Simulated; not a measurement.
**FeSi2 (P4/mmm): cell relaxations under several functionals from a Python script**

Aim: cell relaxations under several functionals, for FeSi2 (P4/mmm), run from a script.

Program: an electronic-structure code through its Python package. The levels of theory stand in the script. These are calculated values, not measurements.

**1. The system**

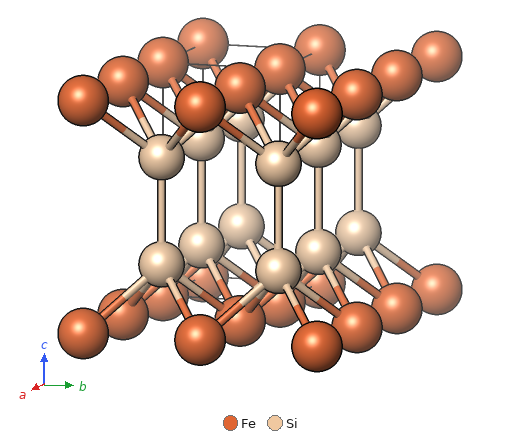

The structure that the script starts from, seen slightly off an axis (iron orange, silicon light orange). 3×2×1 cells are drawn. Atoms on cell faces are repeated.

The script holds or builds the structure itself.

**2. The script**

The input, lattice_fesi2.py:

```python
"""How the lattice of FeSi2 depends on the functional."""

import dft as az
import numpy as np

def edges_and_angles(cell):
    cell = np.asarray(cell)
    a, b, c = np.linalg.norm(cell, axis=1)
    cosines = cell[1] @ cell[2] / (b * c), cell[0] @ cell[2] / (a * c), cell[0] @ cell[1] / (a * b)
    return (a, b, c, *np.degrees(np.arccos(cosines)))

structure = (
    az.Lattice.of((2.684, 0.0, 0.0), (0.0, 2.684, 0.0), (0.0, 0.0, 5.128))
    .atom("Fe", (0.0, 0.0, 0.0))
    .atom("Si", (0.5, 0.5, 0.27))
    .atom("Si", (0.5, 0.5, 0.73))
    .moments(Fe=2.4)
)

setup = structure.calculation()
setup = setup.occupations(az.OccupationsMethod.FERMI_DIRAC, width=0.05)
setup = setup.kpoints(density=4.9).spin(az.SpinTreatment.COLLINEAR)
setup = setup.relax(cell=True, force_tolerance=0.05)

levels = [("pbesol", "none"), ("r2scan", "rvv10"), ("r2scan", "d4")]
print("level            a       b       c    alpha   beta  gamma  V/atom  steps")
for name, dispersion in levels:
    seen = []
    run = setup.functional(name, dispersion=dispersion).session().plan()
    res = run.execute(on_event=lambda e: seen.append(e) if e["event"] == "relax_step" else None)
    cell = res.lattice.cell_ang
    label = name if dispersion == "none" else f"{name}+{dispersion}"
    print("{:13s} {:7.4f} {:7.4f} {:7.4f} {:6.2f} {:6.2f} {:6.2f}".format(label, *edges_and_angles(cell)), f"{abs(np.linalg.det(cell)) / len(res.lattice.sites):7.3f} {len(seen):5d}")
```

**3. The input behind the calls**

The package turns the script's settings into the engine's input (first run):

```yaml
crystal:
  lattice:
    - [2.684, 0.0, 0.0]
    - [0.0, 2.684, 0.0]
    - [0.0, 0.0, 5.128]
  atoms:
    - { symbol: Fe, position: [0.0, 0.0, 0.0] }
    - { symbol: Si, position: [0.5, 0.5, 0.27] }
    - { symbol: Si, position: [0.5, 0.5, 0.73] }
kpoints:
  mp_grid:
    kspacing: 0.2040816326530612
hamiltonian:
  xc: pbesol
  dispersion: none
magnetization:
  spin_polarized: true
  per_species:
    Fe: 2.4
scf:
  occupations:
    method: fermi_dirac
    width: 0.05
relax:
  f_tol: 0.05
  cell: {}
```

**4. The run**

Launch:

```
python lattice_fesi2.py
```

Output:

```text
level            a       b       c    alpha   beta  gamma  V/atom  steps
DeckWarning: basis.ecutwfc = 420 eV, auto-derived from the records' recommended cutoffs: set by Fe (normal level)
RunWarning: the starting moments were not kept: the SCF closed with an absolute magnetisation of 1.4e-5 μB, where they sum to 2.4 μB in size (1 site). That is at most 0.1 of that sum. Measured as dr2_m measures the in/out step, that magnetisation stands [...]
pbesol         2.6764  2.6764  5.1077  90.00  90.00  90.00  12.195     4
DeckWarning: basis.ecutwfc = 500 eV, auto-derived from the records' recommended cutoffs: set by Fe (their level for a meta-GGA)
r2scan+rvv10   2.6774  2.6774  5.1002  90.00  90.00  90.00  12.187     4
r2scan+d4      2.6733  2.6733  5.0926  90.00  90.00  90.00  12.131     5
```

(Warnings from the package without file and line, shortened, repeats left out.)

It took 2.6 min on 1 thread of Intel Xeon 6975P-C (Granite Rapids), shared host; peak memory 0.75 GiB.

**5. What changed from run to run**

The engine's inputs for the other runs:

Run 2, against run 1:

```diff
@@ -14,2 +14,2 @@
-  xc: pbesol
-  dispersion: none
+  xc: r2scan
+  dispersion: rvv10
```

Run 3, against run 1:

```diff
@@ -14,2 +14,2 @@
-  xc: pbesol
-  dispersion: none
+  xc: r2scan
+  dispersion: d4
```

**6. The runs side by side**

One row for each of the 3 runs:

| run | functional | dispersion | energy (eV/atom) | final volume (Å³/atom) | pressure (GPa) | moment (μB/cell) | SCF cycles in all | CPU time (s) |
| --- | --- | --- | --- | --- | --- | --- | --- | --- |
| 1 | pbesol | none | -1897.7880 | 12.20 | -0.04 | 0.00 | 44 | 25 |
| 2 | r2scan | rvv10 | -1920.9789 | 12.19 | -0.02 | 0.14 | 57 | 69 |
| 3 | r2scan | d4 | -1921.7165 | 12.13 | 0.00 | 0.14 | 68 | 64 |

Energies are free energies F = E - TS of the smeared occupations. Totals hang on method, basis and potentials, so only like runs compare.

**7. The relaxation of run 1, step by step**

Relaxation path:

```
step  E - E(step 1) (eV/cell)  largest force component (eV/Å)  pressure (GPa)  volume (Å³)
   1                   0.0000                          0.2592           -1.60        36.94
   2                  -0.0044                          0.0348           -0.41        36.66
   3                  -0.0046                          0.0073           -0.03        36.59
   4                  -0.0045                          0.0074           -0.04        36.59
```

Step 1 is the start. Step 4 repeats the geometry before it on a plane-wave basis chosen anew for that cell, so its energy need not be comparable with the rows above.

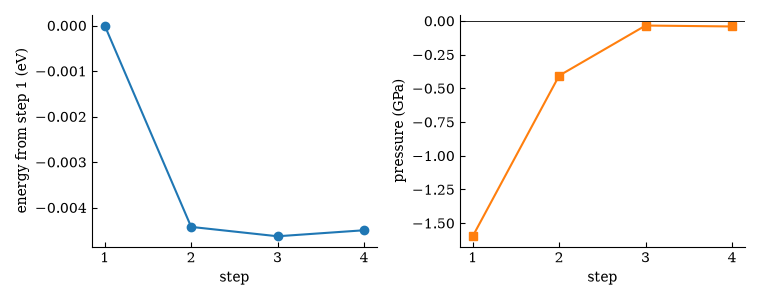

Energy and pressure along the relaxation.

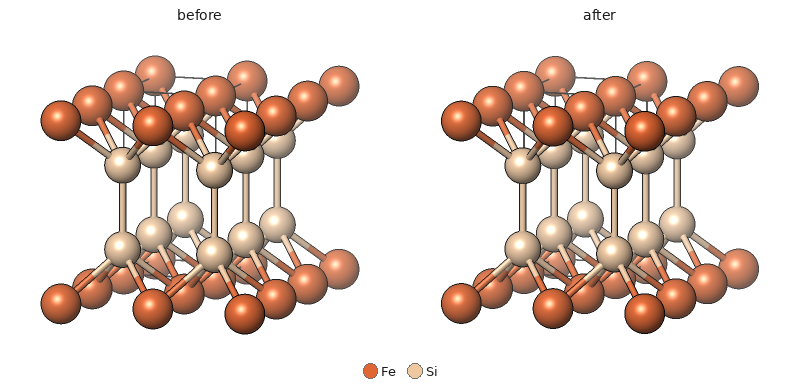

Before and after, at one scale. The change is too small to see at this scale.

|  | before | after | change |
| --- | --- | --- | --- |
| a (Å) | 2.684 | 2.676 | -0.3 % |
| b (Å) | 2.684 | 2.676 | -0.3 % |
| c (Å) | 5.128 | 5.108 | -0.4 % |
| volume (Å³/atom) | 12.31 | 12.20 | -1.0 % |
| shortest distance (Å) | 2.349 | 2.330 | -0.8 % |
| space group (0.01 Å) | P4/mmm | P4/mmm | same |

The run keeps the 16 symmetry operations of the start, so it could not have lowered the symmetry.

**8. Path of the relaxation of run 3**

Step by step:

| step | E - E(step 1) (eV/cell) | largest force component (eV/Å) | pressure (GPa) | volume (Å³) |
| --- | --- | --- | --- | --- |
| 1 | 0.0000 | 0.1381 | -2.85 | 36.94 |
| 2 | -0.0060 | 0.0105 | -0.95 | 36.56 |
| 3 | -0.0065 | 0.0043 | 0.00 | 36.39 |
| 4 | -0.0065 | 0.0001 | 0.00 | 36.39 |
| 5 | -0.0063 | 0.0002 | 0.00 | 36.39 |

Step 1 is the start. Step 5 repeats the geometry before it on a plane-wave basis chosen anew for that cell, so its energy need not be comparable with the rows above.

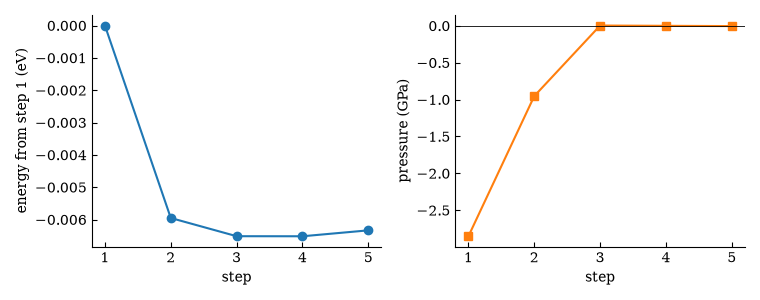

Energy and pressure along the relaxation.

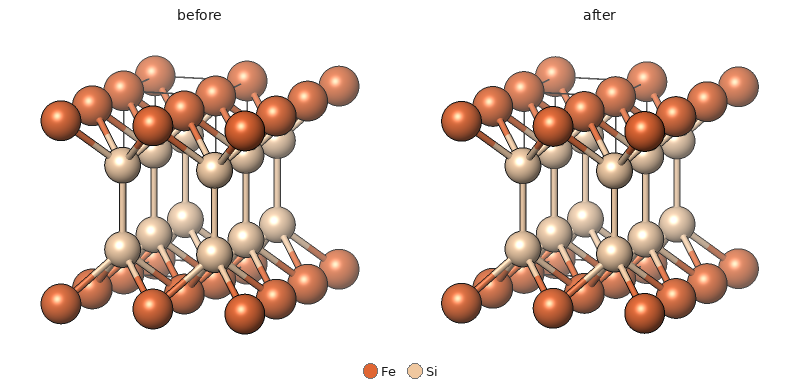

Before and after, at one scale. The change is too small to see at this scale.

|  | before | after | change |
| --- | --- | --- | --- |
| a (Å) | 2.684 | 2.673 | -0.4 % |
| b (Å) | 2.684 | 2.673 | -0.4 % |
| c (Å) | 5.128 | 5.093 | -0.7 % |
| volume (Å³/atom) | 12.31 | 12.13 | -1.5 % |
| shortest distance (Å) | 2.349 | 2.330 | -0.8 % |
| space group (0.01 Å) | P4/mmm | P4/mmm | same |

Forces and stress were held to the start's 16 operations: a distortion of lower symmetry was not tested.

**9. Outcome**

```
      quantity                                        value
 runs compared                                            3
relaxed volume  12.13 (r2scan d4) to 12.20 Å³/atom (pbesol)
```

**Reading.** From smallest to largest: r2SCAN+D4 (12.13 Å³ an atom, -1.5 % against the start), r2SCAN+RVV10 (12.19 Å³ an atom, -1.0 % against the start) and PBEsol (12.20 Å³ an atom, -1.0 % against the start). The spread is 0.5 % in volume. In run 1, over 2 moves the cell shrank by 1.0 % in volume, and the space group stayed P4/mmm. In run 3, over 3 moves the cell shrank by 1.5 % in volume, and the space group stayed P4/mmm. What to keep in mind:
- The SCF didn't keep the moments it started from (some shrank, vanished or turned); what is printed is the state reached.
- r2SCAN tends to overestimate the moments of itinerant magnets. The starting moments were not kept in at least one run, so it stands on a weaker or other magnetic state than the one typed.
